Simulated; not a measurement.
# Bi_Mg in MgF2 (P4_2/mnm): charge-transition levels and formation energies

Charge states of Bi_Mg in MgF2 (P4_2/mnm), set against the band edges. Model: a cell of 72 host atoms with 1 Mg taken out and 1 Bi put in.

Main program and level: unnamed code; place-levels on PBEsol runs: charge-transition levels and formation energies with image-charge correction and potential alignment at the atomic sites; PAW set soft_1.

**1. The starting structure**

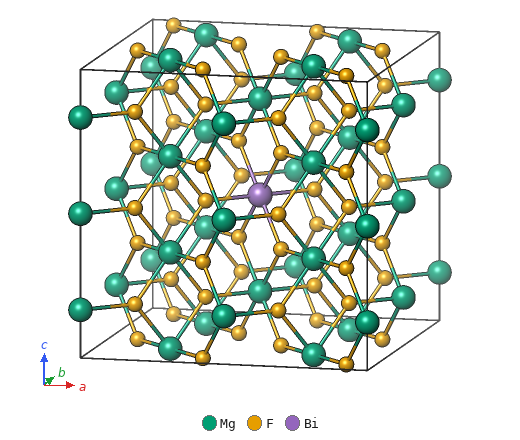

The starting structure, seen slightly off an axis (magnesium teal, fluorine orange, bismuth purple). Some periodic images of atoms are drawn too.

The cell holds 72 atoms: 23 Mg, 48 F and 1 Bi. Cell: a = 9.279 Å, b = 9.279 Å, c = 9.191 Å, α = 90.0°, β = 90.0°, γ = 90.0°. It derives from MgF2 (space group P4_2/mnm). Nearest the centre at fractional (0.500, 0.500, 0.667): Bi68 at 0.00 Å, F15 at 1.99 Å, F71 at 1.99 Å, F28 at 2.00 Å, F54 at 2.00 Å, F34 at 2.00 Å, F48 at 2.00 Å, Mg62 at 3.06 Å.

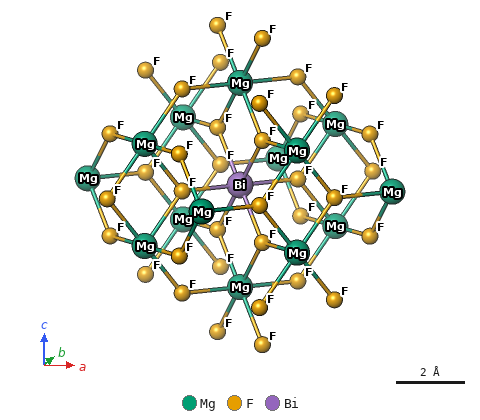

The atoms within 5 Å of the centre.

The host's dielectric constants go in as inputs: (2.03, 2.03, 2.06) for the electrons alone, (5.73, 5.73, 4.84) with the ions, from a response run on this crystal (DFPT, PBEsol) at that run's own cell.

The cell's shortest repeat is 9.2 Å.

**2. The runs of each charge state**

A transition level is the Fermi level at which two charge states cost the same, so each charge needs its own total energy, at its own relaxed structure.

Random displacements of about 0.05 Å break the site symmetry at the start, so that the relaxation can reach a distorted minimum if there is one. Forces are taken at one point at (¼, ¼, ¼). The cell holds 1 electron more than the neutral one, with a uniform background that keeps it neutral on the whole.

The sampling was tested on the host first: at the k-points planned (1x1x1 shifted 0.25 0.25 0.25) its energy lies 0.000 eV an atom from the dense-mesh value, under the bound of 0.02 eV set for this test; that bounds the host's error, not the defect's.

One state's input; the others differ in charge, spin, start and seed, and in occupations where the table says so.

Input file qm1.relax/input.yaml:

```yaml
crystal:
  lattice:
    - [9.27873723, 0.0, 0.0]
    - [0.0, 9.27873723, 0.0]
    - [0.0, 0.0, 9.19092355]
  atoms:
    - { symbol: Mg, position: [0.25, 0.25, 0.16666667] }
    - { symbol: Mg, position: [0.0, 0.0, 0.0] }
[... 4 atom lines left out ...]
    - { symbol: Mg, position: [0.25, 0.25, 0.5] }
[... 5 atom lines left out ...]
    - { symbol: Mg, position: [0.25, 0.25, 0.83333333] }
[... 1 atom line left out ...]
    - { symbol: F, position: [0.34826869, 0.34826869, 0.66666667] }
[... 9 atom lines left out ...]
    - { symbol: Mg, position: [0.25, 0.75, 0.5] }
[... 2 atom lines left out ...]
    - { symbol: F, position: [0.40173131, 0.59826869, 0.5] }
[... 4 atom lines left out ...]
    - { symbol: F, position: [0.34826869, 0.84826869, 0.66666667] }
    - { symbol: F, position: [0.40173131, 0.59826869, 0.83333333] }
    - { symbol: F, position: [0.15173131, 0.65173131, 0.66666667] }
[... 7 atom lines left out ...]
    - { symbol: Mg, position: [0.75, 0.25, 0.5] }
[... 4 atom lines left out ...]
    - { symbol: F, position: [0.59826869, 0.40173131, 0.5] }
    - { symbol: Mg, position: [0.75, 0.25, 0.83333333] }
[... 1 atom line left out ...]
    - { symbol: F, position: [0.84826869, 0.34826869, 0.66666667] }
[... 1 atom line left out ...]
    - { symbol: F, position: [0.65173131, 0.15173131, 0.66666667] }
    - { symbol: F, position: [0.59826869, 0.40173131, 0.83333333] }
[... 1 atom line left out ...]
    - { symbol: Mg, position: [0.5, 0.5, 0.0] }
[... 4 atom lines left out ...]
    - { symbol: Mg, position: [0.75, 0.75, 0.5] }
    - { symbol: Mg, position: [0.5, 0.5, 0.33333333] }
[... 4 atom lines left out ...]
    - { symbol: Mg, position: [0.75, 0.75, 0.83333333] }
    - { symbol: Bi, position: [0.5, 0.5, 0.66666667] }
[... 2 atom lines left out ...]
    - { symbol: F, position: [0.65173131, 0.65173131, 0.66666667] }
    - { symbol: F, position: [0.59826869, 0.90173131, 0.83333333] }
  host:
    repeats: [2, 2, 3]
    atoms:
      - { symbol: Mg, position: [0.5, 0.5, 0.5] }
      - { symbol: Mg, position: [0.0, 0.0, 0.0] }
      - { symbol: F, position: [0.69653738, 0.69653738, 0.0] }
      - { symbol: F, position: [0.80346262, 0.19653738, 0.5] }
      - { symbol: F, position: [0.30346262, 0.30346262, 0.0] }
      - { symbol: F, position: [0.19653738, 0.80346262, 0.5] }
total_charge: -1
basis:
  ecutwfc: 420
  xc_grid: 2
hamiltonian:
  xc: pbesol
  pseudopotentials: { kind: paw, paw: { folder: soft_1 }, xc_functional: pbe }
kpoints:
  mp_grid: { grid: [1, 1, 1], shift: [0.25, 0.25, 0.25] }
scf:
  occupations: { method: fixed }
  max_iter: 60
output:
  forces: true
  charged_corrections:
    epsilon: [2.03, 2.03, 2.06]
    static_epsilon: [5.73, 5.73, 4.84]
    defect_position: [0.5, 0.5, 0.666667]
relax:
  f_tol: 0.02
  max_steps: 80
  random_displacement: { amplitude: 0.05, seed: 5596 }
checkpoint:
  write: "../qm1.relax.run"
  compress: false
  write_wavefunctions: true
  write_every: 100000
```

On the command line:

```console
dft run input.yaml --threads 4 --pin off --max-ram 7536MiB --backend cpu --events-out ev --progress --plain --runs-dir out
```

Defect states can disperse in a cell of this size, so the energy is taken again at a 2×2×2 shifted mesh, on the relaxed structure.

The run of this state that the levels use, under PBEsol:

Input file qm1.point/input.yaml:

```yaml
crystal:
  checkpoint: "../qm1.relax.run"
  host: checkpoint
total_charge: -1
basis:
  ecutwfc: 420
  xc_grid: 2
hamiltonian:
  xc: pbesol
  pseudopotentials: { kind: paw, paw: { folder: soft_1 }, xc_functional: pbe }
kpoints:
  mp_grid: { grid: [2, 2, 2], shift: [0.5, 0.5, 0.5] }
scf:
  occupations: { method: fermi_dirac, width: 0.01 }
  max_iter: 60
output:
  forces: true
  eigenvalues: true
  charged_corrections:
    epsilon: [2.03, 2.03, 2.06]
    static_epsilon: [5.73, 5.73, 4.84]
    defect_position: [0.5, 0.5, 0.666667]
  eigenstates: { localisation: true }
  populations: true
  band_densities: [{ bands: [v1, v1] }, { bands: [c1, c1] }]
  write_density: true
  write_potential: true
  volumetric_format: npy
  elf: true
checkpoint:
  read: "../qm1.relax.run"
  write: "../qm1.point.run"
  compress: false
  write_wavefunctions: false
  write_every: 100000
```

Relaxations under PBEsol at one point at (¼, ¼, ¼); times on 4 threads of Intel Xeon Platinum 8375C at 2.90GHz (Ice Lake), shared host:

| charge | moment (μB) | occupations | outcome | steps | largest displacement against the far atoms (Å) | time |
| --- | --- | --- | --- | --- | --- | --- |
| −1 | 0 | fixed | converged | 15 | 0.66 | 2 min |
| 0 | 1 | fixed | converged | 7 | 0.43 | 91 s |
| +1 | 0 | fixed | converged | 6 | 0.39 | 43 s |

Single points under PBEsol at a 2×2×2 shifted mesh; times on 4 threads of Intel Xeon Platinum 8375C at 2.90GHz (Ice Lake), shared host:

| charge | moment (μB) | occupations | outcome | time |
| --- | --- | --- | --- | --- |
| −1 | 0 | fermi-dirac | converged | 43 s |
| 0 | 1 | fermi-dirac | converged | 85 s |
| +1 | 0 | fermi-dirac | converged | 37 s |

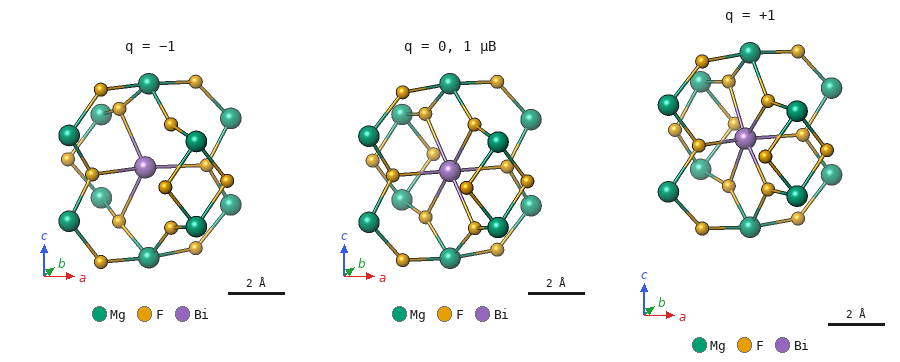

The structures near the centre after relaxation with PBEsol, by charge.

Distances (Å) from Bi68 to the nearest atoms after relaxation with PBEsol:

| charge | moment (μB) | 1. | 2. | 3. | 4. | 5. | 6. |
| --- | --- | --- | --- | --- | --- | --- | --- |
| −1 | 0 | F 2.24 | F 2.29 | F 2.29 | F 2.40 | F 2.77 | F 2.77 |
| 0 | 1 | F 2.25 | F 2.26 | F 2.35 | F 2.35 | F 2.36 | F 2.36 |
| +1 | 0 | F 2.20 | F 2.20 | F 2.22 | F 2.22 | F 2.25 | F 2.25 |

**3. Placing the levels, PBEsol**

A charged cell interacts with its images and the background, and its potential has another zero than the host's. place-levels removes the first by a point-charge model, screened by the static dielectric constant since the ions have relaxed around the charge, and the second by comparing potentials at atoms far from the defect.

The host is a run of the defect-free crystal in the same cutoffs, grids and k-points, so that basis and sampling errors cancel in part in the differences. Its band edges come from a run of the primitive cell that searches the zone for them. The host is run in a cell of 18 atoms on a matching mesh. Chemical potentials are energies per atom of Mg (hcp) and Bi (A7 rhombohedral), run with the same functional and cutoff.

Input file levels.point.yaml:

```yaml
host:
  run: host.point.run
  levels_from: { run: edges.point.run }
states: [qm1.point.run, q0_M1.point.run, qp1.point.run]
geometry_from:
  qm1.point.run: qm1.relax.run
  q0_M1.point.run: q0_M1.relax.run
  qp1.point.run: qp1.relax.run
  host.point.run: host.relax.run
chemical_potentials:
  Mg:
    energy: -1912.054729
    dataset: "<sha256 of the dataset>"
  Bi:
    energy: -12244.467737
    dataset: "<sha256 of the dataset>"
epsilon: [2.03, 2.03, 2.06]
static_epsilon: [5.73, 5.73, 4.84]
vertical:
  - { from: qm1.point.run, to: qm1.point_neutral.run }
  - { from: qp1.point.run, to: qp1.point_neutral.run }
```

On the command line:

```console
dft place-levels levels.point.yaml -- --threads 4 --pin off --max-ram 7536MiB
```

Numbers of over 12 decimals in the logs are rounded to 6 here.

Log:

```text
[... repeated set-up lines and file paths are left out, and long positions are rounded to six places ...]
(+1/0) 5.447 eV above the valence edge, 1.441 eV under the conduction edge
(0/-1) 6.509 eV above the valence edge, 0.378 eV under the conduction edge
formation energy of charge +1: +2.146 eV with the Fermi level at the valence edge
formation energy of charge 0: +7.592 eV with the Fermi level at the valence edge
formation energy of charge -1: +14.102 eV with the Fermi level at the valence edge
vertical -1 to 0: no energy, since no alignment is typed
  the change from vertical[0].from (qm1.point.run) to vertical[0].to (qm1.point_neutral.run): by its potential at epsilon [2.03, 2.03, 2.06] it stands at 0.452 0.589 0.666, with an rms radius of about 2.0 Å (1.0 1.4 0.9 Å across the planes of the cell's [...]
vertical +1 to 0: no energy, since no alignment is typed
  the change from vertical[1].from (qp1.point.run) to vertical[1].to (qp1.point_neutral.run): by its potential at epsilon [2.03, 2.03, 2.06] it stands at 0.477 0.523 0.666, with an rms radius of about 2.7 Å (1.6 1.6 1.4 Å across the planes of the cell's [...]
  edges by pbesol of host.levels_from (edges.point.run), its mesh sampled to repeats of 27.57 Å (the valence edge +0.099 eV and the conduction edge -0.585 eV from those of the host's own run), gap 6.887 eV; the host is sampled to repeats of 26.12 Å
  the defect's cells are sampled to repeats of 26.12 Å, like sampling
  charge +1: -94763.2444 eV with its correction of +0.772 eV, at epsilon [5.73, 5.73, 4.84], aligned at sites: +0.3647 eV, mean over 37 atomic sites at or beyond 4.60 Å from the defect at [0.5000, 0.5000, 0.6667], with +0.000000 for the charge's moments and [...]
  charge 0: +0.000 eV for its dipole among its images, +0.000 omitted
  charge -1: -94746.8781 eV with its correction of +0.008 eV, at epsilon [5.73, 5.73, 4.84], aligned at sites: +0.3991 eV, mean over 37 atomic sites at or beyond 4.60 Å from the defect at [0.5000, 0.5000, 0.6667], with -0.044695 for the charge's moments and [...]
  of states[2] (qp1.point.run): it parts from the run at its places by a charge that spreads by about 1.6 Å along one vector (1.6 Å or more is wide), by its potential at epsilon [2.03, 2.03, 2.06], taken for that of held ions (one typed too small widens it), [...]
  of states[1] (q0_M1.point.run): its alignment with the host at atomic sites is doubtful: the mean over the far sites moves by +0.0530 eV from their farther parts to their nearer, more than 0.05 eV. [...]
  of states[0] (qm1.point.run): its alignment with the host at atomic sites is doubtful: the mean over the far sites moves by +0.0542 eV from their farther parts to their nearer, more than 0.05 eV. [...]
  of vertical[0].from (qm1.point.run): its displacements don't fall off away from the defect: farther atoms stand 0.04 Å off the host's places. [...]
  of vertical[0].to (qm1.point_neutral.run): its displacements don't fall off away from the defect: farther atoms stand 0.04 Å off the host's places. [...]
  of vertical[1].from (qp1.point.run): its displacements don't fall off away from the defect: farther atoms stand 0.032 Å off the host's places. [...]
  vertical[1].to (qp1.point_neutral.run): levels filled in part (TS 0.002 eV): its energy is of no whole electron's
  of vertical[1].to (qp1.point_neutral.run): its displacements don't fall off away from the defect: farther atoms stand 0.032 Å off the host's places. [...]
```

It took 0.3 s on 4 threads of Intel Xeon Platinum 8375C at 2.90GHz (Ice Lake), shared host.

Levels between the charges placed, in eV above the valence top:

|  | gap (eV) | (+1/0) | (0/−1) |
| --- | --- | --- | --- |
| PBEsol | 6.89 | 5.45 | 6.51 |

Corrections by state:

| charge | moment (μB) | image terms and alignment (eV) | band filling (eV) | ε used | over the lowest of its charge, as the program ranks them, band filling apart (eV) |
| --- | --- | --- | --- | --- | --- |
| +1 | 0.0 | 0.772 | - | principal values (4.84, 5.73, 5.73) | 0.000 |
| 0 | 1.0 | 0.000 | - | - | 0.000 |
| −1 | 0.0 | 0.008 | - | principal values (4.84, 5.73, 5.73) | 0.000 |

The charged structures listed were also run neutral, and place-levels reads from each pair, by the potential or the spins, how wide the charge is by which they differ; that can be the carrier of either run.

| charge | rms radius (Å) | spread where it is widest against the cell (Å) | wide from (Å) | reading |
| --- | --- | --- | --- | --- |
| +1 | 2.7 | 1.62 | 1.61 | wide |
| −1 | 2.0 | 1.43 | 1.61 | narrow |

The neutral runs of these pairs need not share the spin of the lowest neutral state, and very wide values only mean spread over the cell.

From the program's caveats on the states, each cut to its opening words:

- charge +1: it parts from the run at its places by a charge that spreads by about 1.6 Å along one vector (1.6 Å or more is wide), by its potential at epsilon [2.03, 2.03, [...]
- charge +1: its alignment with the host at atomic sites is doubtful: the mean over the far sites moves by +0.0789 eV from their farther parts to their nearer, more than [...]
- charge +1: its displacements don't fall off away from the defect: farther atoms stand 0.032 Å off the host's places
- charge 0 (1 μB): its alignment with the host at atomic sites is doubtful: the mean over the far sites moves by +0.0530 eV from their farther parts to their nearer, more than [...]
- charge 0 (1 μB): its displacements don't fall off away from the defect: farther atoms stand 0.019 Å off the host's places
- charge 0 (1 μB): flagged: stability check not made
- charge −1: its alignment with the host at atomic sites is doubtful: the mean over the far sites moves by +0.0542 eV from their farther parts to their nearer, more than [...]
- charge −1: its displacements don't fall off away from the defect: farther atoms stand 0.04 Å off the host's places

Chemical potentials of the elements' reference phases, run alike. Formation energies (elemental references), with the Fermi level at the valence top and at the conduction bottom (gap 6.89 eV):

| charge | at valence top (eV) | at conduction bottom (eV) | correction included (eV) |
| --- | --- | --- | --- |
| +1 | 2.15 | 9.03 | 0.77 |
| 0 | 7.59 | 7.59 | 0.00 |
| −1 | 14.10 | 7.21 | 0.01 |

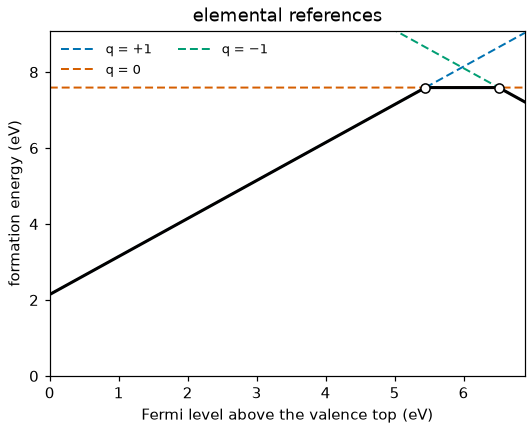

Formation energy against Fermi level; the thick line follows the lowest charge state and circles mark the transition levels.

Charge transition levels, in eV, zero at the valence-band top of the host:

|  | conduction bottom | valence top |
| --- | --- | --- |
| Bi_Mg | 6.89 | 0.00 |

|  | level | energy (eV) |
| --- | --- | --- |
| Bi_Mg | (+1/0) | 5.45 |
| Bi_Mg | (0/−1) | 6.51 |

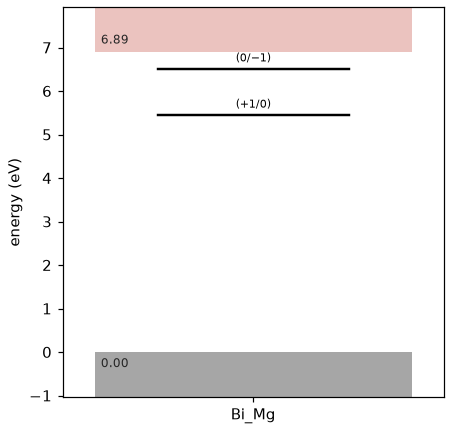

Charge transition levels. Shaded: valence and conduction bands.

**4. Effect of the sampling**

The relaxations' own energies give the levels at their sampling, for comparison.

Input file levels.relax_mesh.yaml:

```yaml
host:
  run: host.relax.run
  levels_from: { run: edges.relax.run }
states: [qm1.relax.run, q0_M1.relax.run, qp1.relax.run]
chemical_potentials:
  Mg:
    energy: -1912.054729
    dataset: "<sha256 of the dataset>"
  Bi:
    energy: -12244.467737
    dataset: "<sha256 of the dataset>"
```

On the command line:

```console
dft place-levels levels.relax_mesh.yaml -- --threads 4 --pin off --max-ram 7536MiB
```

Log:

```text
(+1/0) 5.449 eV above the valence edge, 1.438 eV under the conduction edge
(0/-1) 6.515 eV above the valence edge, 0.372 eV under the conduction edge
formation energy of charge +1: +2.147 eV with the Fermi level at the valence edge
formation energy of charge 0: +7.596 eV with the Fermi level at the valence edge
formation energy of charge -1: +14.111 eV with the Fermi level at the valence edge
  edges by pbesol of host.levels_from (edges.relax.run), its mesh sampled to repeats of 27.57 Å (the valence edge +0.099 eV and the conduction edge -0.585 eV from those of the host's own run), gap 6.887 eV; the host is sampled to repeats of 13.06 Å
[... the lines on each state left out ...]
```

Wall time 0.11 s (4 threads).

Levels between neighbouring charges, in eV above the valence top:

|  | gap (eV) | (+1/0) | (0/−1) |
| --- | --- | --- | --- |
| one point at (¼, ¼, ¼) | 6.89 | 5.45 | 6.52 |
| a 2×2×2 shifted mesh | 6.89 | 5.45 | 6.51 |

Going from one point at (¼, ¼, ¼) to a 2×2×2 shifted mesh moves the levels that carry no band-filling term by up to 0.01 eV and formation energies against the elements by up to 0.01 eV.

**5. Results**

- gap of the host: 6.89 eV (PBEsol)
- level (plus 1/0): 5.45 eV above the valence top
- level (0/minus 1): 6.51 eV above the valence top
- lowest of the charges placed, just above the valence top (0.02 eV): +1
- lowest of the charges placed, just below the conduction bottom (0.02 eV): −1
- lowest formation energy at mid-gap of the charges run, elemental references: 5.59 eV

Of the charges placed (−1, 0 and +1), the lowest changes at 5.45 eV (+1/0) and 6.51 eV (0/−1) above the valence top, in a gap of 6.89 eV. Charges above +1 and below −1 were not placed, so these runs say nothing of levels that involve them. States placed: +1 at 0 μB; 0 at 1 μB; −1 at 0 μB. Other spin states or structures, where not listed, weren't placed. Bi is taken at its element; compounds, which aren't counted here, bound the chemical potentials and would shift these formation energies. Going from one point at (¼, ¼, ¼) to a 2×2×2 shifted mesh moves the levels that carry no band-filling term by up to 0.01 eV and formation energies against the elements by up to 0.01 eV. The program doubts the alignment of potentials for at least one state, a sign that the cell is small. Limits: PBEsol makes the gap too small and tends to spread out bound carriers; where a gas molecule sets a chemical potential or the host's formation energy, its binding is uncorrected; spin–orbit coupling, which can matter with heavy atoms, is left out.

[Logs are printed without paths, hosts, clocks, repeated set-up lines and the standing remarks that a program may print on its own settings, such as how far it seeks lower states.]

[Hosts, paths, dates, database ids (printed as entryN), source tags and the programs' standing remarks are cut or masked in the printed files.]

[Where a table of states has a column of steps, it counts the stored structures, which are thinned; the runs took as many ionic steps or more.]

[A defect's name tells the site on which it was built; relaxed atoms can leave that site.]

[For some hosts the program warned that the k-mesh of the response run may be too coarse for force constants and the static dielectric constant; such warnings are not shown here.]
